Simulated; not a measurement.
## Charge state −2 of O_i (6-fold void) in HfO2 (P2_1/c)

Aim: the structure, spin and electronic states of O_i (6-fold void) in HfO2 (P2_1/c) with charge −2. The model is a cell of 96 host atoms with 1 O put in.

Calculated with an electronic-structure code; plane-wave PAW DFT, r2SCAN and PBEsol; relaxation and single points of a defect supercell at fixed charge in a uniform background.

### Step 1. Starting point

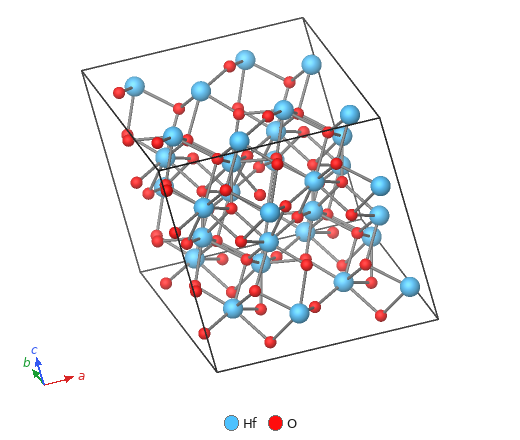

The starting structure, seen from a free direction (hafnium blue, oxygen red). Bonds to atoms that aren't drawn are left out.

The cell holds 97 atoms: 32 Hf and 65 O. Cell: a = 10.229 Å, b = 10.363 Å, c = 10.593 Å, α = 90.0°, β = 99.5°, γ = 90.0°. It derives from HfO2 (space group P2_1/c). Nearest the centre at fractional (0.435, 0.235, 0.483): O97 at 0.00 Å, O11 at 2.00 Å, Hf15 at 2.02 Å, O19 at 2.02 Å, O60 at 2.04 Å, O22 at 2.13 Å, O69 at 2.21 Å, O5 at 2.58 Å. The cell carries charge −2.

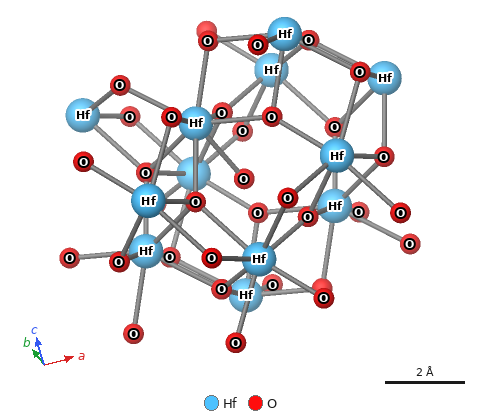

The atoms within 5 Å of the centre.

Screening for the image-charge correction: ε∞ = principal values (4.69, 5.07, 5.10), ε0 = principal values (14.94, 18.84, 20.97), from a response run on this crystal (DFPT, PBEsol) at that run's own cell.

The cell's shortest repeat is 10.2 Å.

### Step 2. Geometry, r2SCAN

Each atom starts 0.05 Å or so off its site in a random direction. Forces are taken at one point at (¼, ¼, ¼). The cell holds 2 electrons more than the neutral one, with a uniform background that keeps it neutral on the whole.

File qm2.relax/input.yaml:

```yaml
crystal:
  lattice:
    - [5.1147261, 0.0, 0.00439019]
    - [0.0, 5.18131446, 0.0]
    - [-0.87521973, 0.0, 5.22383692]
  atoms:
    - { symbol: Hf, position: [0.27617736, 0.45817268, 0.70826145] }
    - { symbol: Hf, position: [0.72382264, 0.95817268, 0.79173855] }
    - { symbol: Hf, position: [0.72382264, 0.54182732, 0.29173855] }
    - { symbol: Hf, position: [0.27617736, 0.04182732, 0.20826145] }
    - { symbol: O, position: [0.44799702, 0.74237159, 0.97842199] }
    - { symbol: O, position: [0.55200298, 0.24237159, 0.52157801] }
    - { symbol: O, position: [0.55200298, 0.25762841, 0.02157801] }
    - { symbol: O, position: [0.44799702, 0.75762841, 0.47842199] }
    - { symbol: O, position: [0.06994267, 0.3334755, 0.34426316] }
    - { symbol: O, position: [0.93005733, 0.8334755, 0.15573684] }
    - { symbol: O, position: [0.93005733, 0.6665245, 0.65573684] }
    - { symbol: O, position: [0.06994267, 0.1665245, 0.84426316] }
  supercell: [2, 2, 2]
  defects:
    - { interstitial: { symbol: O, position: [0.434648, 0.235182, 0.483403] } }
total_charge: -2
basis:
  ecutwfc: 500
  xc_grid: 2
hamiltonian:
  xc: r2scan
  pseudopotentials: { kind: paw, paw: { folder: soft_1 } }
kpoints:
  mp_grid: { grid: [1, 1, 1], shift: [0.25, 0.25, 0.25] }
scf:
  occupations: { method: fixed }
  max_iter: 100
output:
  forces: true
  charged_corrections:
    epsilon: [[5.04, 0.0, 0.14], [0.0, 5.07, 0.0], [0.14, 0.0, 4.75]]
    static_epsilon: [[20.65, 0.0, 1.35], [0.0, 18.84, 0.0], [1.35, 0.0, 15.26]]
relax:
  f_tol: 0.02
  max_steps: 80
  random_displacement: { amplitude: 0.05, seed: 5896 }
checkpoint:
  write: "../qm2.relax.run"
  compress: false
  write_wavefunctions: true
  write_every: 100000
```

The run is started by

```console
$ dft run input.yaml --threads 5 --pin off --max-ram 37683MiB --backend cuda --events-out ev --progress --plain --runs-dir out
```

Numbers of over 12 decimals in the logs are rounded to 6 here.

The log of the run:

```text
[... repeated set-up lines and file paths are left out, and long positions are rounded to six places ...]
Engine: dft, x86_64-unknown-linux-gnu
Pseudopotentials: kind: paw
Pseudopotential: Hf, paw, valence charge 26, recommended cutoff 500 eV (meta_gga), soft_1/Hf.paw
Pseudopotential: O, paw, valence charge 6, recommended cutoff 500 eV (meta_gga), soft_1/O.paw
Functional definition: r2SCAN
  parameter k0 = 0.174
  parameter k1 = 0.065
  parameter a1 = 4.9479
  exchange = r2scan_x(k0 = k0, k1 = k1, a1 = a1)
  correlation = r2scan_c
device memory: the entry about to start is reckoned to put 7.4 GiB on a device that reports 72.1 GiB free
GPU FFT provider: cuFFT
GPU libraries: cuBLAS 13.8.2, cuFFT 12.4.0, cuSOLVER 12.3.4
Crystal: 97 atoms, lattice volume = 1107.655 Å³
Basis set: ecut = 500 eV, 28081 PW (Γ), exchange–correlation on 150×160×160 points (8 copies of the dense FFT grid, shifted against one another)
Bands: 735, of which v1, the nominal top of the filled ones, is band 612 counted from 1 (611 counted from 0)
Symmetry: 1 space group operations
k-points: 1
Non-local potential: Hf, projectors of the file, l = 0: 3, l = 1: 2, l = 2: 2, l = 3: 3
Non-local potential: O, projectors of the file, l = 0: 2, l = 1: 2, l = 2: 1
PAW form: soft (Blöchl's): semilocal exchange-correlation on the pseudo side does not see the compensation charge
PAW frozen core: Hf, regenerated for the run's functional (the file was generated under x = pbe(κ = 0.804, μ = 0.219515), c = pbe(β = 0.066725))
PAW frozen core: O, regenerated for the run's functional (the file was generated under x = pbe(κ = 0.804, μ = 0.219515), c = pbe(β = 0.066725))
PAW one-centre angular grid: Hf, 974 points (default); XC on 224 Gauss nodes
PAW one-centre angular grid: O, 302 points (default); XC on 160 Gauss nodes
Initial density: superposition of atomic densities (chi_scale 0.1, normalization cell, long waves kept (reshape's long-wave potential 0.38 eV rms))
Initial wavefunctions: pseudopotential atomic-orbital guess
GPU buffer pool allocated for 480000 grid points (all kernels)
GPU transforms: local potential: pruned to the plane-wave sphere, on 75×75×80; band sums: pruned to the plane-wave sphere, on 75×80×80
Functional: x = r2scan, c = r2scan; τ floored in thin density (d = 2e-4 eV/Å³)
SCF iter   1: F=—  HF=-540603.657647 eV  |F-HF|=—  |Δ(HF+E_count)|=         —  Δρ=1.03e-1  dr2=1.58e2  dr2_τ=7.04e0  ethr=3.10e-3  ⟨swp⟩=4.0  Hψ=1993  notcnv=0  defer=115
preconditioner: auto → Resta (q_TF=auto, 2.774 Å⁻¹)  ε∞=4.7  [insulator: Δε(μ)=0.128 eV  Ē_g=19.860 eV  n_scr=414 (ndim 8)  ℏωp=38.0 eV  f_vac=0.008  ε∞_Penn≈4.7]
SCF iter   2: F=—  HF=-540609.246436 eV  |F-HF|=—  |Δ(HF+E_count)|=    5.59e0  Δρ=7.78e-2  dr2=7.28e1  dr2_τ=7.79e0  ethr=3.10e-3  ⟨swp⟩=3.0  Hψ=1929  notcnv=0  defer=115
SCF iter   3: F=—  HF=-540597.281198 eV  |F-HF|=—  |Δ(HF+E_count)|=    1.20e1  Δρ=4.21e-2  dr2=2.42e1  dr2_τ=6.88e-1  ethr=3.10e-3  ⟨swp⟩=4.0  Hψ=1311  notcnv=0  defer=118
SCF iter   4: F=—  HF=-540611.828337 eV  |F-HF|=—  |Δ(HF+E_count)|=    1.45e1  Δρ=9.19e-2  dr2=2.24e2  dr2_τ=6.42e0  ethr=1.98e-3  ⟨swp⟩=3.0  Hψ=1516  notcnv=0  defer=119  recentre
SCF iter   5: F=—  HF=-540595.073976 eV  |F-HF|=—  |Δ(HF+E_count)|=    1.68e1  Δρ=1.28e-2  dr2=1.43e0  dr2_τ=1.40e-1  ethr=1.98e-3  ⟨swp⟩=3.0  Hψ=1246  notcnv=0  defer=118
SCF iter   6: F=—  HF=-540595.788851 eV  |F-HF|=—  |Δ(HF+E_count)|=   7.15e-1  Δρ=1.78e-2  dr2=6.94e0  dr2_τ=2.63e-1  ethr=1.17e-4  ⟨swp⟩=3.0  Hψ=1823  notcnv=0  defer=118
SCF iter   7: F=—  HF=-540595.129078 eV  |F-HF|=—  |Δ(HF+E_count)|=   6.60e-1  Δρ=9.04e-3  dr2=2.57e0  dr2_τ=4.96e-2  ethr=1.17e-4  ⟨swp⟩=3.0  Hψ=1241  notcnv=0  defer=121
SCF iter   8: F=—  HF=-540594.908809 eV  |F-HF|=—  |Δ(HF+E_count)|=   2.20e-1  Δρ=3.63e-3  dr2=3.75e-1  dr2_τ=5.61e-3  ethr=1.17e-4  ⟨swp⟩=2.0  Hψ=1238  notcnv=0  defer=121
SCF iter   9: F=—  HF=-540594.892093 eV  |F-HF|=—  |Δ(HF+E_count)|=   1.67e-2  Δρ=2.92e-3  dr2=8.29e-2  dr2_τ=1.67e-3  ethr=3.07e-5  ⟨swp⟩=3.0  Hψ=624  notcnv=0  defer=121
SCF iter  10: F=—  HF=-540594.886339 eV  |F-HF|=—  |Δ(HF+E_count)|=   5.75e-3  Δρ=1.25e-3  dr2=1.42e-2  dr2_τ=9.97e-4  ethr=6.77e-6  ⟨swp⟩=3.0  Hψ=1203  notcnv=0  defer=121
SCF iter  11: F=—  HF=-540594.881071 eV  |F-HF|=—  |Δ(HF+E_count)|=   5.27e-3  Δρ=3.87e-3  dr2=2.62e-1  dr2_τ=8.26e-3  ethr=1.16e-6  ⟨swp⟩=3.0  Hψ=1819  notcnv=0  defer=121  recentre
SCF iter  12: F=—  HF=-540594.877565 eV  |F-HF|=—  |Δ(HF+E_count)|=   3.51e-3  Δρ=4.29e-4  dr2=7.73e-3  dr2_τ=2.41e-4  ethr=1.16e-6  ⟨swp⟩=3.0  Hψ=1052  notcnv=0  defer=121
SCF iter  13: F=—  HF=-540594.877831 eV  |F-HF|=—  |Δ(HF+E_count)|=   2.66e-4  Δρ=2.59e-4  dr2=2.28e-3  dr2_τ=2.53e-5  ethr=6.31e-7  ⟨swp⟩=2.0  Hψ=1156  notcnv=0  defer=119
SCF iter  14: F=—  HF=-540594.877766 eV  |F-HF|=—  |Δ(HF+E_count)|=   6.48e-5  Δρ=2.70e-4  dr2=1.23e-3  dr2_τ=5.18e-5  ethr=1.86e-7  ⟨swp⟩=3.0  Hψ=1039  notcnv=0  defer=119
SCF iter  15: F=—  HF=-540594.877732 eV  |F-HF|=—  |Δ(HF+E_count)|=   3.47e-5  Δρ=1.07e-4  dr2=1.84e-4  dr2_τ=2.67e-6  ethr=1.00e-7  ⟨swp⟩=2.0  Hψ=621  notcnv=0  defer=119
SCF iter  16: F=-540594.877725 eV  HF=-540594.877727 eV  |F-HF|=1.87e-6  |Δ(HF+E_count)|=   4.40e-6  Δρ=1.28e-5  dr2=2.40e-6  dr2_τ=5.72e-7  ethr=8.17e-10  ⟨swp⟩=3.0  Hψ=2575  notcnv=0
SCF 1 converged in 16 iterations: F = -540594.877725 eV  dr2 = 2.40e-6
  greatest PAW one-centre occupation: 0.999 electrons in one spin orbital (limit 2), on the Hf atom at site 25 (counted from 0), in its partial waves of l = 3
relax step   1: F+E_penalty+E_count = -540594.87772534 eV  Δ(F+E_penalty+E_count) = +0.000e0 eV  max|allowed force component| = 5.063e0 eV/Å  Δτ_max = 0.0000 Å  (16 SCF iters, dr2 threshold 1.00e-5 eV, accepted)
[... the SCF cycles and remarks between the steps are left out from here to the last step ...]
relax step   2: F+E_penalty+E_count = -540601.24686569 eV  Δ(F+E_penalty+E_count) = -6.369e0 eV  max|allowed force component| = 2.729e0 eV/Å  Δτ_max = 0.1949 Å  (7 SCF iters, dr2 threshold 1.00e-4 eV, accepted)
relax step   3: F+E_penalty+E_count = -540603.41970979 eV  Δ(F+E_penalty+E_count) = -2.173e0 eV  max|allowed force component| = 1.494e0 eV/Å  Δτ_max = 0.1966 Å  (7 SCF iters, dr2 threshold 1.00e-4 eV, accepted)
relax step   4: F+E_penalty+E_count = -540604.40142880 eV  Δ(F+E_penalty+E_count) = -9.817e-1 eV  max|allowed force component| = 1.063e0 eV/Å  Δτ_max = 0.2000 Å  (6 SCF iters, dr2 threshold 1.00e-4 eV, accepted)
relax step   5: F+E_penalty+E_count = -540604.99436702 eV  Δ(F+E_penalty+E_count) = -5.929e-1 eV  max|allowed force component| = 4.985e-1 eV/Å  Δτ_max = 0.2000 Å  (7 SCF iters, dr2 threshold 1.00e-4 eV, accepted)
relax step   6: F+E_penalty+E_count = -540605.09911984 eV  Δ(F+E_penalty+E_count) = -1.048e-1 eV  max|allowed force component| = 1.250e-1 eV/Å  Δτ_max = 0.1389 Å  (6 SCF iters, dr2 threshold 5.47e-5 eV, accepted)
relax step   7: F+E_penalty+E_count = -540605.10407049 eV  Δ(F+E_penalty+E_count) = -4.951e-3 eV  max|allowed force component| = 6.008e-2 eV/Å  Δτ_max = 0.0391 Å  (7 SCF iters, dr2 threshold 9.83e-7 eV, accepted)
SCF iter   1: F=—  HF=-540605.094187 eV  |F-HF|=—  |Δ(HF+E_count)|=         —  Δρ=5.95e-4  dr2=1.95e-3  dr2_τ=2.84e-2  ethr=1.49e-6  ⟨swp⟩=5.0  Hψ=1701  notcnv=0  defer=121
SCF iter   2: F=—  HF=-540605.098169 eV  |F-HF|=—  |Δ(HF+E_count)|=   3.98e-3  Δρ=3.09e-4  dr2=4.92e-4  dr2_τ=5.39e-5  ethr=1.60e-7  ⟨swp⟩=2.0  Hψ=1430  notcnv=0  defer=121
SCF iter   3: F=—  HF=-540605.097966 eV  |F-HF|=—  |Δ(HF+E_count)|=   2.04e-4  Δρ=7.95e-5  dr2=3.79e-5  dr2_τ=5.85e-6  ethr=4.02e-8  ⟨swp⟩=2.0  Hψ=1212  notcnv=0  defer=120
SCF iter   4: F=—  HF=-540605.105196 eV  |F-HF|=—  |Δ(HF+E_count)|=   7.23e-3  Δρ=2.98e-5  dr2=7.25e-6  dr2_τ=1.02e-6  ethr=3.10e-9  ⟨swp⟩=2.0  Hψ=1228  notcnv=0  defer=119
SCF iter   5: F=—  HF=-540605.105194 eV  |F-HF|=—  |Δ(HF+E_count)|=   2.00e-6  Δρ=1.05e-5  dr2=8.27e-7  dr2_τ=1.24e-7  ethr=5.93e-10  ⟨swp⟩=3.0  Hψ=1240  notcnv=0  defer=119
SCF iter   6: F=—  HF=-540605.105194 eV  |F-HF|=—  |Δ(HF+E_count)|=   1.60e-7  Δρ=5.69e-6  dr2=2.38e-7  dr2_τ=2.17e-8  ethr=6.76e-11  ⟨swp⟩=3.0  Hψ=1240  notcnv=0  defer=119
SCF iter   7: F=-540605.105194 eV  HF=-540605.105194 eV  |F-HF|=5.94e-9  |Δ(HF+E_count)|=   8.48e-8  Δρ=2.65e-6  dr2=5.63e-8  dr2_τ=8.43e-9  ethr=8.17e-12  ⟨swp⟩=5.0  Hψ=2606  notcnv=0
SCF 8 converged in 7 iterations: F = -540605.105194 eV  dr2 = 5.63e-8
relax step   8: F+E_penalty+E_count = -540605.10519415 eV  Δ(F+E_penalty+E_count) = -1.124e-3 eV  max|allowed force component| = 8.419e-3 eV/Å  Δτ_max = 0.0099 Å  (7 SCF iters, accepted)
NSCF: frozen V_eff on 1 k-points
the band table was solved once a step of the walk had ended and its energy, with any forces and stress, was formed, with the checks that follow a solve (3036 applications of the Hamiltonian). They found nothing against the state; [...]
iter 1 solved again at ethr=4.61e-12 eV; its pass at ethr=3.10e-3 eV (dr2=5.64e-8 eV) is discarded
SCF iter   1: F=—  HF=-540605.105194 eV  |F-HF|=—  |Δ(HF+E_count)|=         —  Δρ=2.65e-6  dr2=5.63e-8  dr2_τ=8.43e-9  ethr=4.61e-12  ⟨swp⟩=2.0  Hψ=2653  notcnv=0
SCF iter   2: F=-540605.105194 eV  HF=-540605.105194 eV  |F-HF|=5.47e-9  |Δ(HF+E_count)|=   7.10e-9  Δρ=1.20e-6  dr2=1.44e-8  dr2_τ=1.27e-9  ethr=4.60e-12  ⟨swp⟩=4.0  Hψ=2170  notcnv=0
SCF 9 converged in 2 iterations: F = -540605.105194 eV  dr2 = 1.44e-8
NSCF: frozen V_eff on 1 k-points
the band table was solved once a step of the walk had ended and its energy, with any forces and stress, was formed, with the checks that follow a solve (2279 applications of the Hamiltonian). They found nothing against the state; [...]
SCF converged after 2 iterations
Free energy (F): -540605.105194 eV
Harris-Foulkes:  -540605.105194 eV  (|F-HF|=5.47e-9)
Internal energy: -540605.105194 eV  (E = F + TS)
E sigma→0 (E₀):  -540605.105194 eV
Fermi energy:    13.131351 eV
--- Per-component energies (eV) ---
  E_band       = -2101.769585
  E_kinetic    = 24077.205218
  E_local      = -236072.820180  (includes V_loc(G=0)·N_el)
  E_nonlocal   = 5332.033935
  E_hartree    = 112253.819362
  E_xc         = -12725.990871
  E_vxc        = -15681.720297  (∫ρ·V_xc dr)
  E_paw        = -257878.423898  (= ΣΔE_a)
  E_vpaw       = -5132.505525  (= ΣTr[D̂ρ^β])
  E_aug_tail   = 0.020364  (compensation charges beyond the density's cutoff)
  E_vtau       = 868.379808  (kinetic-family band-sum trace: ∫τ·v_τ [+ j·A + Jᵃ·Aᵃ] dr)
  E_ewald      = -175599.162683
  E_core_change = 8.213559  (= ΣΔE_core)
  E_smearing   = -0.000000  (= −TS)
  E_closure    = 0.000000  (closes the sum)
  E_deformation_potential = -44.557444  (in the stress; not in F)
  Σ components = -540605.105194   (vs F -540605.105194, Δ=0.00e0)
--- Forces (eV/Å), atoms counted from 1 ---
  atom   1  Hf    -0.00110935    -0.00000228    -0.00268161
  atom   2  Hf    -0.00650598     0.00623457     0.00738072
  [... 2 atoms left out ...]
  atom   5  O      0.00199219    -0.00444214    -0.00155986
  [... 5 atoms left out ...]
  atom  11  O      0.00198041     0.00531762    -0.00593099
  [... 3 atoms left out ...]
  atom  15  Hf     0.00281982     0.00143357    -0.00331117
  [... 3 atoms left out ...]
  atom  19  O     -0.00020447    -0.00083106     0.00028959
  [... 2 atoms left out ...]
  atom  22  O      0.00185300    -0.00290487    -0.00416927
  [... 26 atoms left out ...]
  atom  49  Hf    -0.00136982     0.00323172     0.00843477
  [... 10 atoms left out ...]
  atom  60  O     -0.00123913    -0.00147966     0.00168591
  [... 8 atoms left out ...]
  atom  69  O      0.00272124    -0.00320375     0.00040777
  [... 27 atoms left out ...]
  atom  97  O     -0.00055178    -0.00083939     0.00396477
  max |Σ_I F_I| component: 1.09e-3 eV/Å
--- Charged-cell corrections in eV (Makov–Payne, q = -2.000 e, ε = [[20.650, 0.000, 1.350], [0.000, 18.840, 0.000], [1.350, 0.000, 15.260]]) ---
  F (periodic)     = -540605.105194  (uncorrected; the corrections below are reported, never added to it)
  E_corr1          = +0.434053  (monopole, q²α_M/2ε̄L, of the cell on which ε is isotropic)
  F Makov-Payne    = -540604.671141  (F + E_corr1; no measured alignment; for a localised charge, not one spread in a band: unchecked)
  no potential alignment in this run, which stands beside a crystal: run the host's input off dft write-host-input, and read the two finished runs by dft place-levels (neither reads a slab, a wire or a sheet, whose cell leaves a vacuum)
--- Band table (eV) ---
  k-point 0: bands = ["-49.4639", "-49.3825", "-49.3696", "-49.3653", [... 727 left out ...] "21.9567", "21.9887", "22.0475", "22.1137"]
--- Relaxed structure (8 steps of the walk, 8 accepted, 0 SCFs on fresh bases) ---
  F+E_penalty+E_count = -540605.10519415 eV   max|allowed force component| = 8.419e-3 eV/Å
  atoms:
    - { symbol: Hf, position: [0.141633, 0.227922, 0.354640] }
    - { symbol: Hf, position: [0.374842, 0.470044, 0.399507] }
    [... 2 atoms left out ...]
    - { symbol: O, position: [0.218038, 0.374292, 0.486351] }
    [... 5 atoms left out ...]
    - { symbol: O, position: [0.488603, 0.397964, 0.270287] }
    [... 3 atoms left out ...]
    - { symbol: Hf, position: [0.373140, 0.271359, 0.629140] }
    [... 3 atoms left out ...]
    - { symbol: O, position: [0.269618, 0.122976, 0.508587] }
    [... 2 atoms left out ...]
    - { symbol: O, position: [0.454400, 0.450135, 0.604123] }
    [... 26 atoms left out ...]
    - { symbol: Hf, position: [0.607474, 0.243919, 0.361739] }
    [... 10 atoms left out ...]
    - { symbol: O, position: [0.545524, 0.063650, 0.415411] }
    [... 8 atoms left out ...]
    - { symbol: O, position: [0.540509, 0.161409, 0.672647] }
    [... 27 atoms left out ...]
    - { symbol: O, position: [0.444305, 0.281034, 0.448031] }
```

The job ended after 21 s (1 × NVIDIA H100 80GB HBM3 with 5 threads of AMD EPYC 7R13 (Zen 3), shared host; peak memory 2.7 GiB).

Relaxation path:

```
step  energy less that of the first step (eV)  largest force component (eV/Å)
   1                                   0.0000                          5.0631
   2                                  -6.3691                          2.7292
   3                                  -8.5420                          1.4938
   4                                  -9.5237                          1.0626
   5                                 -10.1166                          0.4985
   6                                 -10.2214                          0.1250
   7                                 -10.2263                          0.0601
   8                                 -10.2275                          0.0084
```

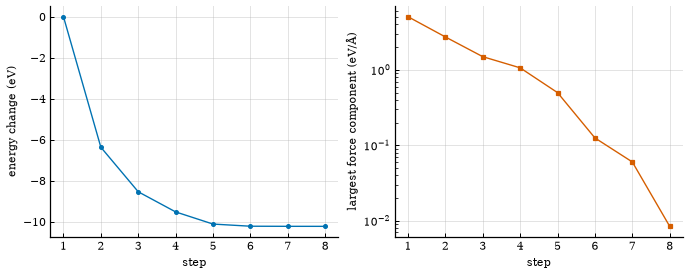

Energy and largest force along the relaxation.

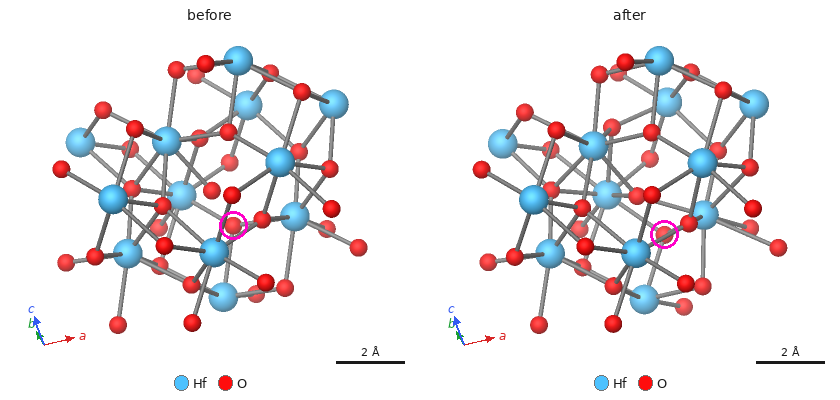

Before and after: the atoms that start within 5 Å of the centre. O11, which moves most, is ringed if it is among them.

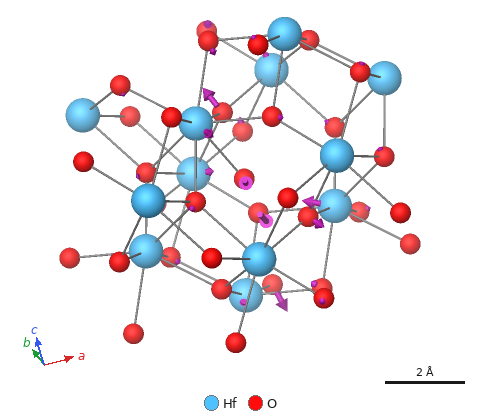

Displacements in the relaxation from the typed sites near the centre, exaggerated, the mean shift taken out; the longest in the cell stands for 0.96 Å.

The atoms that moved most (Å, from the sites as typed, ahead of the random displacement, the mean shift of all atoms taken out):

```
atom      dx      dy      dz  length
 O11   0.343   0.664  -0.600   0.958
 O97   0.162   0.468  -0.368   0.617
 O22  -0.154   0.339   0.275   0.463
 O10   0.110  -0.208  -0.351   0.423
Hf49  -0.326   0.147   0.080   0.366
 O60   0.121  -0.210  -0.069   0.252
Hf15   0.145  -0.002  -0.174   0.226
 O93   0.073   0.152   0.021   0.170
```

The largest force component ends at 0.0084 eV/Å, within the tolerance of 0.02 eV/Å. The energy fell by 10.23 eV, counted from the randomly displaced start.

Neighbours of O97 at the end:

```
atom  distance (Å)
Hf49         2.067
 Hf2         2.118
Hf15         2.163
 O11         2.345
 O22         2.400
 O60         2.527
 O19         2.582
  O5         2.601
```

(Part 1 of 2 ends here.)

[Logs are printed without paths, hosts, clocks, repeated set-up lines and the standing remarks that a program may print on its own settings, such as how far it seeks lower states.]

[Hosts, paths, dates, database ids (printed as entryN), source tags and the programs' standing remarks are cut or masked in the printed files.]

[A defect's name tells the site on which it was built; relaxed atoms can leave that site.]

[For some hosts the program warned that the k-mesh of the response run may be too coarse for force constants and the static dielectric constant; such warnings are not shown here.]
